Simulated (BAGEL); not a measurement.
# B3LYP/6-31G(d) (density fitting with qzvpp-jkfit, spherical functions) run of C2H2F2 (vinylidene fluoride)

Aim: the energy change on altering one bond length of C2H2F2 (vinylidene fluoride) at B3LYP/6-31G* (density fitting with qzvpp-jkfit, spherical functions), from 2 runs. 

The calculation is run with BAGEL 1.2.2.

**Experimental background.**

From NIST CCCBDB, for the gas: dipole moment 1.38 D.

The runs below are set against these values where they give the same quantity.

### 1 The system as given

C2H2F2 has 6 atoms, charge 0, and is taken as a singlet. As SMILES, `C=C(F)F`. Geometry: relaxed at PBE0-D4/def2-TZVP.

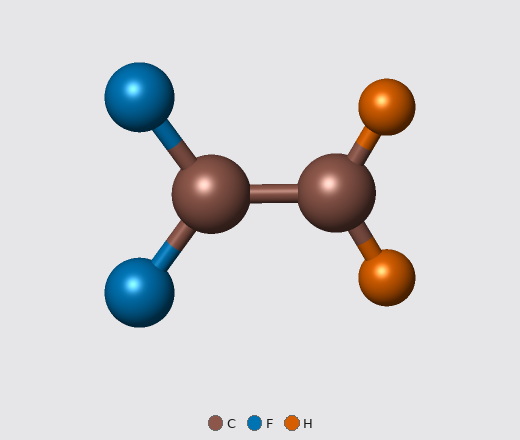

The structure, seen from a chosen angle (carbon brown, fluorine blue, hydrogen orange).

### 2 A single-point energy at B3LYP/6-31G(d) (density fitting with qzvpp-jkfit, spherical functions)

input.json reads:

```json
{ "bagel": [

{
  "title": "molecule",
  "basis": "6-31gs.json",
  "df_basis": "qzvpp-jkfit",
  "angstrom": "true",
  "geometry": [
    { "atom": "C", "xyz": [   -0.115900,    0.471000,   -0.544400 ] },
    { "atom": "C", "xyz": [    0.105000,   -0.394600,    0.420100 ] },
    { "atom": "F", "xyz": [   -0.454900,   -0.363600,    1.607600 ] },
    { "atom": "F", "xyz": [    0.919200,   -1.422100,    0.343000 ] },
    { "atom": "H", "xyz": [    0.394200,    0.360600,   -1.488400 ] },
    { "atom": "H", "xyz": [   -0.805600,    1.284800,   -0.384200 ] }
  ]
},
{ "title": "ks", "xc_func": "b3lyp" },
{ "title": "print", "file": "orbitals.molden", "orbitals": "true" }

]}
```

The basis set 6-31G* is read from a file made from the Basis Set Exchange's data (not shown).

Started as:

```console
BAGEL_NUM_THREADS=1 BAGEL input.json > input.out
```

Standard output:

```text
* using 1 threads per process

  ===============================================================
  ===============================================================

  *** Geometry ***

  { "atom" : "C", "xyz" : [     -0.219019,      0.890061,     -1.028767 ] },
  { "atom" : "C", "xyz" : [      0.198421,     -0.745686,      0.793874 ] },
  { "atom" : "F", "xyz" : [     -0.859636,     -0.687104,      3.037924 ] },
  { "atom" : "F", "xyz" : [      1.737036,     -2.687380,      0.648176 ] },
  { "atom" : "H", "xyz" : [      0.744930,      0.681435,     -2.812668 ] },
  { "atom" : "H", "xyz" : [     -1.522363,      2.427920,     -0.726033 ] },

  Number of auxiliary basis functions:      340

  Since a DF basis is specified, we compute 2- and 3-index integrals:
    o Being stored without compression. Storage requirement is 0.010 GB

  Number of basis functions:       60
  Number of electrons      :       32

    * METHOD: MOLECULE                             0.10

  *** Kohn-Sham DFT ***

    * Removing 9846 points whose weight is below 1.00e-10
    * Grid points: 79590

  === Nuclear Repulsion ===
   118.2531916271

       - DIIS with orbital gradients will be used.

  === KS iteration (b3lyp / 6-31gs.json) ===
      0       -248.10528946          0.16674645           0.17
      1       -184.56591284          0.20945572           0.16
      2       -243.39325649          0.20600406           0.16
      3       -263.69751270          0.15287140           0.15
      4       -265.26299585          0.16606281           0.15
      5       -265.26534005          0.16585267           0.15
      6       -273.62505504          0.11162584           0.16
      7       -222.10822455          0.25726424           0.16
      8       -276.16271373          0.05662013           0.16
      9       -276.80496143          0.03405924           0.16
     10       -277.02789185          0.00956967           0.16
     11       -277.05392627          0.00220594           0.16
     12       -277.05496867          0.00028718           0.16
     13       -277.05498764          0.00006293           0.15
     14       -277.05498852          0.00001837           0.16
     15       -277.05498859          0.00000497           0.16
     16       -277.05498860          0.00000197           0.16
     17       -277.05498860          0.00000125           0.16
     18       -277.05498860          0.00000017           0.16
     19       -277.05498860          0.00000003           0.16
     20       -277.05498860          0.00000001           0.16
     21       -277.05498860          0.00000000           0.15
    * SCF iteration converged.

    * Permanent dipole moment:
           (    0.063019,    -0.246857,     0.275099) a.u.

    * METHOD: KS                                   3.74

    * METHOD: PRINT                                0.01

  ===============================================================
```

Wall time 4.2 s (1 thread of Arm Neoverse V1, shared host); peak memory 0.24 GiB.

### 3 The distorted shape, same level

calc.json reads:

```json
{ "bagel" : [

{
  "title" : "molecule",
  "basis" : "6-31gs.json",
  "df_basis" : "qzvpp-jkfit",
  "angstrom" : true,
  "geometry" : [
    { "atom" : "C", "xyz" : [    0.052064,    0.461700,   -0.900636 ] },
    { "atom" : "C", "xyz" : [    0.272964,   -0.403900,    0.063864 ] },
    { "atom" : "F", "xyz" : [   -0.454900,   -0.363600,    1.607600 ] },
    { "atom" : "F", "xyz" : [    1.087164,   -1.431400,   -0.013236 ] },
    { "atom" : "H", "xyz" : [    0.562164,    0.351300,   -1.844636 ] },
    { "atom" : "H", "xyz" : [   -0.637636,    1.275500,   -0.740436 ] }
  ]
},
{
  "title" : "ks",
  "xc_func" : "b3lyp"
},
{
  "title" : "print",
  "file" : "orbitals.molden",
  "orbitals" : true
}

]}
```

The basis set 6-31G* is read from a file made from the Basis Set Exchange's data (not shown).

Started as:

```console
BAGEL_NUM_THREADS=1 BAGEL calc.json > calc.out
```

Standard output:

```text
* using 1 threads per process

  ===============================================================
  ===============================================================

  *** Geometry ***

  { "atom" : "C", "xyz" : [      0.098387,      0.872487,     -1.701955 ] },
  { "atom" : "C", "xyz" : [      0.515827,     -0.763260,      0.120685 ] },
  { "atom" : "F", "xyz" : [     -0.859636,     -0.687104,      3.037924 ] },
  { "atom" : "F", "xyz" : [      2.054442,     -2.704954,     -0.025012 ] },
  { "atom" : "H", "xyz" : [      1.062336,      0.663861,     -3.485857 ] },
  { "atom" : "H", "xyz" : [     -1.204957,      2.410346,     -1.399221 ] },

  Number of auxiliary basis functions:      340

  Since a DF basis is specified, we compute 2- and 3-index integrals:
    o Being stored without compression. Storage requirement is 0.010 GB

  Number of basis functions:       60
  Number of electrons      :       32

    * METHOD: MOLECULE                             0.10

  *** Kohn-Sham DFT ***

    * Removing 9324 points whose weight is below 1.00e-10
    * Grid points: 80112

  === Nuclear Repulsion ===
   108.6187861241

       - DIIS with orbital gradients will be used.

  === KS iteration (b3lyp / 6-31gs.json) ===
      0       -249.98115441          0.15967882           0.17
      1       -186.52973327          0.20204028           0.16
      2       -243.62385041          0.19767812           0.15
      3       -264.60509420          0.14178927           0.16
      4       -266.82513825          0.14935624           0.16
      5       -267.16621224          0.14866061           0.16
      6       -269.28126423          0.13979973           0.16
      7       -206.94081207          0.32437502           0.16
      8       -264.69113978          0.15261182           0.16
      9       -276.21436216          0.05065450           0.16
     10       -276.54424817          0.04137677           0.16
     11       -276.95506998          0.01238117           0.16
     12       -276.97252809          0.01123463           0.16
     13       -276.99780478          0.00062160           0.16
     14       -276.99788544          0.00013418           0.16
     15       -276.99788989          0.00005317           0.16
     16       -276.99789054          0.00002295           0.16
     17       -276.99789064          0.00001294           0.16
     18       -276.99789068          0.00000389           0.16
     19       -276.99789069          0.00000126           0.16
     20       -276.99789069          0.00000046           0.16
     21       -276.99789069          0.00000016           0.16
     22       -276.99789069          0.00000002           0.16
     23       -276.99789069          0.00000002           0.16
     24       -276.99789069          0.00000001           0.16
    * SCF iteration converged.

    * Permanent dipole moment:
           (   -0.178692,    -0.318716,     0.930886) a.u.

    * METHOD: KS                                   4.21

    * METHOD: PRINT                                0.01

  ===============================================================
```

It took 4.5 s on 1 thread of Arm Neoverse V1, shared host; peak memory 0.24 GiB.

### 4 What came out

Level: B3LYP/6-31G* (density fitting with qzvpp-jkfit, spherical functions).

```
                                                         quantity          value
                                        first shape: total energy  -277.05499 Eh
                                       first shape: dipole moment         0.95 D
                                         first shape: HOMO energy       -7.09 eV
                                         first shape: LUMO energy        0.89 eV
                                       first shape: HOMO–LUMO gap        7.99 eV
                                    distorted shape: total energy  -276.99789 Eh
                                   distorted shape: dipole moment         2.54 D
                                     distorted shape: HOMO energy       -7.92 eV
                                     distorted shape: LUMO energy       -1.11 eV
                                   distorted shape: HOMO–LUMO gap        6.81 eV
energy change with the C2–F3 bond stretched from 1.313 to 1.707 Å       1.554 eV
```

In words: With the C2–F3 bond stretched from 1.313 to 1.707 Å the energy rises by 1.55 eV (150 kJ/mol). The first shape isn't relaxed at this level, so the change isn't measured from a minimum. The measured dipole moment is 1.38 D (NIST CCCBDB); the computed value is 0.43 D (31 %) too low.
